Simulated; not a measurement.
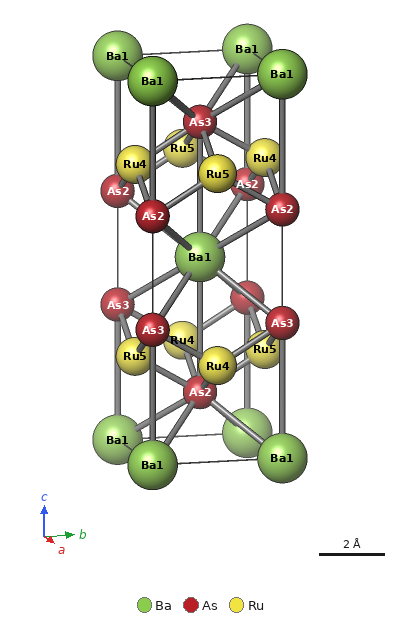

The structure as given in the input (ball-and-stick view of the cell 2 times as large as that of the calculation, set on its symmetry axes, seen slightly off an axis; atoms are numbered from 1 in the order of the input).

## Band-structure calculation of BaRu2As2

- system: BaRu2As2 (I4/mmm, 5 atoms in the cell)
- method: DFT PBEsol, scalar-relativistic, plane waves, PAW, no spin polarisation

The structure derives from a Materials Project entry. Figures and captions count atoms from 1; the log counts them from 0 in places.

The input
```yaml
crystal:
  lattice:
    - [-2.0711866021, 2.0711866021, 6.0293946189]
    - [2.0711866021, -2.0711866021, 6.0293946189]
    - [2.0711866021, 2.0711866021, -6.0293946189]
  atoms:
    - { symbol: Ba, position: [0.0, 0.0, 0.0] }
    - { symbol: As, position: [0.6480117377, 0.6480117377, 0.0] }
    - { symbol: As, position: [0.3519882623, 0.3519882623, 0.0] }
    - { symbol: Ru, position: [0.75, 0.25, 0.5] }
    - { symbol: Ru, position: [0.25, 0.75, 0.5] }
basis:
  ecutwfc: 420
kpoints:
  mp_grid: { grid: [12, 12, 12] }
  band_path:
    path:
      - [[0.0, 0.0, 0.0], [0.0, 0.0, 0.5], [0.25, 0.25, 0.25], [0.0, 0.5, 0.0], [0.0, 0.0, 0.0], [0.5, 0.5, -0.5], [0.27950061, 0.72049939, -0.27950061]]
      - [[-0.27950061, 0.27950061, 0.27950061], [0.0, 0.0, 0.0]]
      - [[0.0, 0.0, 0.5], [-0.05900123, 0.05900123, 0.5]]
      - [[0.5, 0.5, -0.05900123], [0.5, 0.5, -0.5]]
    npoints: 14
hamiltonian:
  xc: pbesol
scf:
  occupations: { method: gaussian, width: 0.1 }
  n_extra_bands: 12
output:
  forces: true
  stress: true
  eigenvalues: true
  populations: true
  dos: { projected: true, de: 0.02, nscf_kmesh: { grid: [18, 18, 18] } }
  bader: true
  write_density: true
  write_potential: true
  elf: true
  volumetric_format: npy
```

Hardware: 2 threads of Intel Xeon @ 2.50GHz (Skylake/Cascade Lake), 189 GiB of memory available, shared host.

Launch command:
```bash
dft run input.yaml --threads 2 --pin off --max-ram 5120MiB --backend cpu --events-out ev --progress --plain --runs-dir out
```

Output
```
scf.n_extra_bands = 12 over 36 filled bands (N_el = 72.0): the run solves 48 bands
Engine: dft, x86_64-unknown-linux-gnu
Pseudopotentials: kind: paw
Pseudopotential: Ba, paw, valence charge 10, recommended cutoff 420 eV (normal), Ba.paw
Pseudopotential: As, paw, valence charge 15, recommended cutoff 420 eV (normal), As.paw
Pseudopotential: Ru, paw, valence charge 16, recommended cutoff 420 eV (normal), Ru.paw
Functional definition: PBEsol
  exchange = pbesol_x
  correlation = pbesol_c
Crystal: 5 atoms, lattice volume = 103.460 Å³
Basis set: ecut = 420 eV, 2009 PW (Γ), exchange–correlation on 90×90×90 points (8 copies of the dense FFT grid, shifted against one another)
Bands: 48, of which v1, the nominal top of the filled ones, is band 36 counted from 1 (35 counted from 0)
Symmetry: 16 space group operations
Space group: I4/mmm (ITA 139), of the structure as read, at distance tolerance 4.7e-5 Å
k-points: 163 of 1728
Non-local potential: Ba, projectors of the file, l = 0: 3, l = 1: 2, l = 2: 2, l = 3: 2
Non-local potential: As, projectors of the file, l = 0: 2, l = 1: 2, l = 2: 3, l = 3: 1
Non-local potential: Ru, projectors of the file, l = 0: 3, l = 1: 2, l = 2: 2, l = 3: 1
PAW form: soft (Blöchl's): semilocal exchange-correlation on the pseudo side does not see the compensation charge
PAW frozen core: Ba, regenerated for the run's functional, and the local potential with it (the file was generated under x = pbe(κ = 0.804, μ = 0.2195149727645171), c = pbe(β = 0.06672455060314922))
PAW frozen core: As, regenerated for the run's functional, and the local potential with it (the file was generated under x = pbe(κ = 0.804, μ = 0.2195149727645171), c = pbe(β = 0.06672455060314922))
PAW frozen core: Ru, regenerated for the run's functional, and the local potential with it (the file was generated under x = pbe(κ = 0.804, μ = 0.2195149727645171), c = pbe(β = 0.06672455060314922))
PAW one-centre angular grid: Ba, 194 points (default); XC on 64 Gauss nodes
PAW one-centre angular grid: As, 590 points (default); XC on 64 Gauss nodes
PAW one-centre angular grid: Ru, 590 points (default); XC on 64 Gauss nodes
Initial density: superposition of atomic densities (neutral atoms: chi_scale 0, normalization atom), corrected by the library's trained network
Initial wavefunctions: pseudopotential atomic-orbital guess
Functional: x = pbesol(κ = 0.804, μ = 0.12345679012345678), c = pbesol(β = 0.046)
SCF iter   1: F=—  HF=-27125.160619 eV  |F-HF|=—  |Δ(HF+E_count)|=         —  Δρ=4.60e-3  dr2=3.40e-2  ethr=1.77e-3  ⟨swp⟩=8.0  Hψ=34219  notcnv=0  defer=221
preconditioner: auto → Kerker (q_TF=auto, 2.568 Å⁻¹)  [metal: Δε(μ)=0.019 eV  Ē_g=9.631 eV  σ=0.100 eV  W_gap=0.11  n_scr=32 (ndim 8)  ℏωp=21.3 eV  f_vac=0.000  D(μ)=1.57/eV (n_scr^D=10)]
SCF iter   2: F=—  HF=-27125.155993 eV  |F-HF|=—  |Δ(HF+E_count)|=   4.63e-3  Δρ=2.89e-3  dr2=1.25e-2  ethr=4.73e-5  ⟨swp⟩=2.4  Hψ=14253  notcnv=0  defer=271
SCF iter   3: F=—  HF=-27125.152905 eV  |F-HF|=—  |Δ(HF+E_count)|=   3.09e-3  Δρ=1.21e-3  dr2=4.89e-3  ethr=1.73e-5  ⟨swp⟩=2.0  Hψ=9416  notcnv=0  defer=271
SCF iter   4: F=—  HF=-27125.152492 eV  |F-HF|=—  |Δ(HF+E_count)|=   4.13e-4  Δρ=7.93e-4  dr2=2.43e-3  ethr=6.79e-6  ⟨swp⟩=1.0  Hψ=6895  notcnv=0  defer=271
SCF iter   5: F=—  HF=-27125.152105 eV  |F-HF|=—  |Δ(HF+E_count)|=   3.87e-4  Δρ=1.79e-4  dr2=1.04e-4  ethr=3.37e-6  ⟨swp⟩=2.0  Hψ=8254  notcnv=0  defer=271
SCF iter   6: F=—  HF=-27125.152078 eV  |F-HF|=—  |Δ(HF+E_count)|=   2.65e-5  Δρ=1.48e-4  dr2=6.70e-5  ethr=1.44e-7  ⟨swp⟩=2.0  Hψ=11053  notcnv=0  defer=271
SCF iter   7: F=—  HF=-27125.152154 eV  |F-HF|=—  |Δ(HF+E_count)|=   7.54e-5  Δρ=5.20e-5  dr2=7.10e-6  ethr=9.30e-8  ⟨swp⟩=2.0  Hψ=9020  notcnv=0  defer=271
SCF iter   8: F=—  HF=-27125.152153 eV  |F-HF|=—  |Δ(HF+E_count)|=   1.02e-6  Δρ=1.13e-5  dr2=5.46e-7  ethr=9.86e-9  ⟨swp⟩=2.0  Hψ=9253  notcnv=0  defer=271
SCF iter   9: F=—  HF=-27125.152153 eV  |F-HF|=—  |Δ(HF+E_count)|=   7.74e-8  Δρ=6.26e-6  dr2=1.50e-7  ethr=7.59e-10  ⟨swp⟩=2.0  Hψ=8617  notcnv=0  defer=271
SCF iter  10: F=-27125.152153 eV  HF=-27125.152153 eV  |F-HF|=1.89e-10  |Δ(HF+E_count)|=   3.05e-8  Δρ=8.14e-7  dr2=1.01e-9  ethr=1.39e-10  ⟨swp⟩=15.2  Hψ=57587  notcnv=0
SCF 1 converged in 10 iterations: F = -27125.152153 eV  dr2 = 1.01e-9
  greatest PAW one-centre occupation: 0.999 electrons in one spin orbital (limit 2), on the As atom at site 2 (counted from 0), in its partial waves of l = 2
```

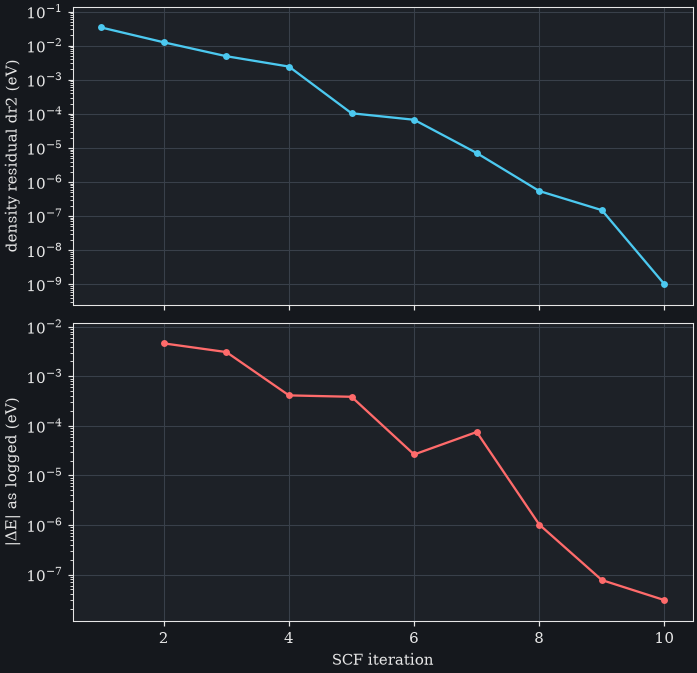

Convergence of the self-consistent field: density residual dr2 and size of the energy change against the SCF iteration. The residual falls at every step.

```
NSCF: frozen V_eff on 130 k-points
NSCF: frozen V_eff on 480 k-points
SCF converged after 10 iterations
Free energy (F): -27125.152153 eV
Harris-Foulkes:  -27125.152153 eV  (|F-HF|=1.89e-10)
Internal energy: -27125.144250 eV  (E = F + TS)
E sigma→0 (E₀):  -27125.148201 eV
Entropy (-TS):   -0.007902 eV (-1.580 meV/atom)
Fermi energy:    14.250493 eV
--- Per-component energies (eV) ---
  E_band       = -731.092965
  E_kinetic    = 1414.351527
  E_local      = -8899.168874  (includes V_loc(G=0)·N_el)
  E_nonlocal   = -581.400568
  E_hartree    = 4069.019971
  E_xc         = -706.053805
  E_vxc        = -775.414471  (∫ρ·V_xc dr)
  E_paw        = -15530.568816  (= ΣΔE_a)
  E_vpaw       = -27.499663  (= ΣTr[D̂ρ^β])
  E_aug_tail   = -0.000386  (compensation charges beyond the density's cutoff)
  E_ewald      = -6893.914182
  E_core_change = 2.590882  (= ΣΔE_core)
  E_smearing   = -0.007902  (= −TS)
  E_closure    = 0.000000  (closes the sum)
  Σ components = -27125.152153   (vs F -27125.152153, Δ=0.00e0)
--- Forces (eV/Å), atoms counted from 1 ---
  atom   1  Ba     0.00000000    -0.00000000     0.00000000
  atom   2  As    -0.00000000    -0.00000000     0.00026528
  atom   3  As     0.00000000     0.00000000    -0.00026528
  atom   4  Ru     0.00000000     0.00000000     0.00000000
  atom   5  Ru    -0.00000000     0.00000000     0.00000000
  max |Σ_I F_I| component: 1.73e-18 eV/Å
--- Stress (GPa, compression-positive) ---
        0.003176       0.000000       0.000000
        0.000000       0.003176       0.000000
       -0.000000      -0.000000       0.001669
  P = ⅓ Tr σ = 0.0027 GPa (0.027 kbar)
--- Band table (eV; the first three rows and the last of 163) ---
  k-point 0: bands = ["-57.9709", "-57.9287", "-28.2252", "-28.2252", "-27.9940", "-27.9940", "-27.9415", "-27.8882", "-21.3807", "-21.3768", "-21.3768", "-21.3720", "-21.3720", "-21.3705", "-21.3683", "-21.3659", "-21.3640", "-21.3636", "-13.5782", "0.9560", "1.3063", "1.3063", "1.8378", "3.2839", "8.5728", "9.7377", "9.7377", "10.0306", "10.3805", "11.2370", "11.2370", "13.0614", "13.2132", "14.0549", "14.1115", "14.1115", "14.6145", "15.4732", "16.7138", "17.2985", "17.2985", "17.9270", "18.8513", "18.9634", "19.5844", "19.9978", "19.9978", "20.5453"]
  k-point 1: bands = ["-57.9695", "-57.9301", "-28.2274", "-28.2085", "-28.0119", "-27.9925", "-27.9395", "-27.8898", "-21.3808", "-21.3774", "-21.3771", "-21.3727", "-21.3722", "-21.3706", "-21.3683", "-21.3658", "-21.3639", "-21.3637", "-13.5725", "0.9868", "1.1350", "1.2714", "2.0656", "3.2680", "8.7183", "9.5598", "9.8184", "10.0310", "10.5163", "11.0090", "11.3289", "13.0163", "13.2439", "13.8852", "13.9466", "13.9595", "14.6900", "15.5105", "16.3787", "17.1968", "17.4810", "17.9631", "18.9552", "19.2162", "19.4913", "19.7163", "20.1071", "21.1686"]
  k-point 2: bands = ["-57.9656", "-57.9339", "-28.2331", "-28.1625", "-28.0605", "-27.9883", "-27.9339", "-27.8939", "-21.3810", "-21.3788", "-21.3778", "-21.3745", "-21.3726", "-21.3710", "-21.3682", "-21.3654", "-21.3639", "-21.3638", "-13.5572", "0.9087", "1.0679", "1.1777", "2.4448", "3.2320", "8.8922", "9.4302", "10.0449", "10.1115", "10.4202", "10.8145", "11.4565", "12.8956", "13.2246", "13.5076", "13.5628", "13.6231", "14.8665", "15.6128", "15.6618", "17.5950", "17.6907", "17.9089", "18.5196", "19.1433", "19.6883", "19.8461", "20.5912", "20.8239"]
  k-point 162: bands = ["-57.9709", "-57.9287", "-28.2252", "-28.2252", "-27.9940", "-27.9940", "-27.9416", "-27.8882", "-21.3808", "-21.3761", "-21.3761", "-21.3727", "-21.3727", "-21.3704", "-21.3660", "-21.3659", "-21.3658", "-21.3640", "-13.5765", "0.5858", "1.3131", "1.3131", "2.7205", "2.8303", "8.6828", "9.5612", "9.5612", "9.7729", "10.3846", "11.2958", "11.2958", "12.5242", "13.9918", "14.0728", "14.5449", "14.5449", "14.8601", "15.4732", "15.9549", "17.6293", "17.6293", "18.4215", "18.7901", "18.8353", "19.4523", "19.4523", "19.8106", "20.1030"]
--- Löwdin populations: 5 sites ---
  site symbol       q [e]
     0     Ba      8.3379
     1     As     15.3713
     2     As     15.3713
     3     Ru     16.1014
     4     Ru     16.1014
  spilling = 0.009956 (of n_electrons = 72.000000)
--- Bader charges: 5 sites ---
  site symbol  charge [e]  shift [e]
     0     Ba      1.2435     0.0000
     1     As     -0.3960     0.0015
     2     As     -0.3961     0.0015
     3     Ru     -0.2257     0.0015
     4     Ru     -0.2257     0.0015
  estimated error of the sums over rays = 7.2e-4 e
```

File bader_charges.tsv
```
# site	symbol	x_ang	y_ang	z_ang	partial_charge_e	electrons	volume_ang3	relative_density_drop	shared_charge_e	partial_wave_shift_e
# quadrature_error_electrons = 7.2e-4
0	Ba	0.0000	0.0000	0.0000	1.24348	54.75652	25.71	-	1.24348	0.00000
1	As	0.0000	0.0000	7.8142	-0.39600	33.39600	20.67	-	-0.39600	0.00153
2	As	0.0000	0.0000	4.2446	-0.39606	33.39606	20.67	-	-0.39606	0.00153
3	Ru	0.0000	2.0712	3.0147	-0.22570	44.22570	18.20	-	-0.22570	0.00153
4	Ru	2.0712	0.0000	3.0147	-0.22571	44.22571	18.20	-	-0.22571	0.00153
```

File populations.tsv
```
# site	symbol	l	j	q
# orbitals = lowdin
# n_electrons = 72.000000
# spilling = 0.009956
0	Ba	0_5S	-	1.951675
0	Ba	0_6S	-	0.428371
0	Ba	1_5P	-	5.957836
1	As	0_4S	-	1.651689
1	As	1_4P	-	3.721137
1	As	2_3D	-	9.998442
2	As	0_4S	-	1.651689
2	As	1_4P	-	3.721137
2	As	2_3D	-	9.998442
3	Ru	0_4S	-	1.959881
3	Ru	0_5S	-	0.553280
3	Ru	1_4P	-	5.989461
3	Ru	2_4D	-	7.598738
4	Ru	0_4S	-	1.959881
4	Ru	0_5S	-	0.553280
4	Ru	1_4P	-	5.989461
4	Ru	2_4D	-	7.598738
```

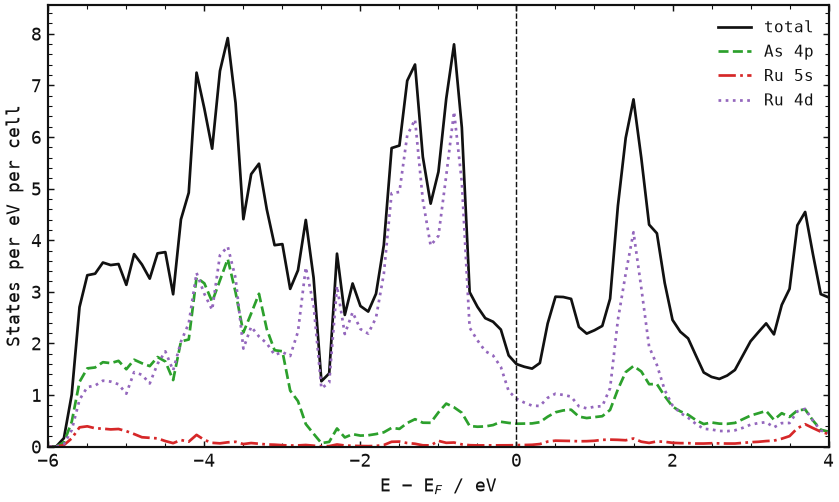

Density of states (projected on Löwdin-orthogonalised atomic shells), with energies from the Fermi level. There are states at the Fermi level: a metal at this level of theory.

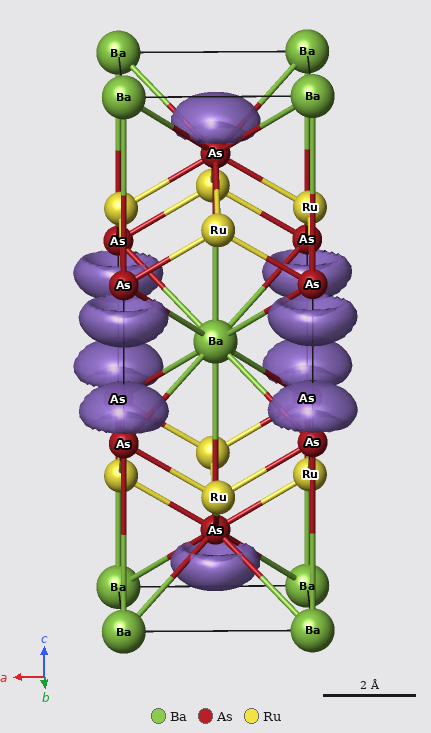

Isosurface of the electron localisation function at 0.65 (purple), seen at an oblique angle. Only the valence region is drawn (cores and ρ < 0.01 e/Å³ removed). Sticks mark near contacts. The outline is the cell set on symmetry axes. Profiles from the grid: As–Ru (2.41 Å): the ELF is about 0.40 at the midpoint. Ba–As (3.43 Å): the ELF peaks at about 0.65 in the valence shell of As, 0.9 Å from its nucleus, and drops to about 0.10 between the two atoms (no shared pair; the contact is polar). The fields are those of the smooth PAW valence density.

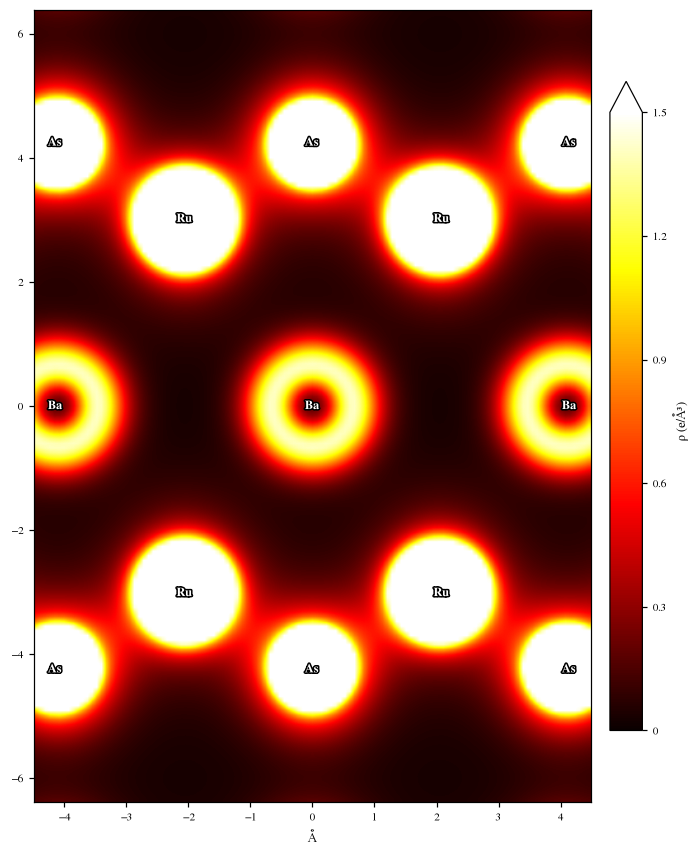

Valence charge density (pseudo) on the (100) plane of the conventional cell. The section cuts through Ba, As and Ru sites. As–Ru (2.41 Å): ρ is about 0.6 e/Å³ halfway. Away from the nuclei the density in this plane falls to 0.03 e/Å³ at its lowest.

Key numbers

| quantity | value |
| --- | --- |
| outcome | converged |
| space group (tolerance 0.01 Å) | I4/mmm (139) |
| electrons treated | 72 |
| free energy | −27125.1522 eV |
| Fermi energy | 14.250 eV |
| gap on the k-point mesh | none (metallic) |
| pressure | 0.00 GPa |
| largest force (length of the vector) | under 0.001 eV/Å |
| wall time | 3.7 min (CPU time 7.4 min) |
| peak memory | 1.5 GiB |
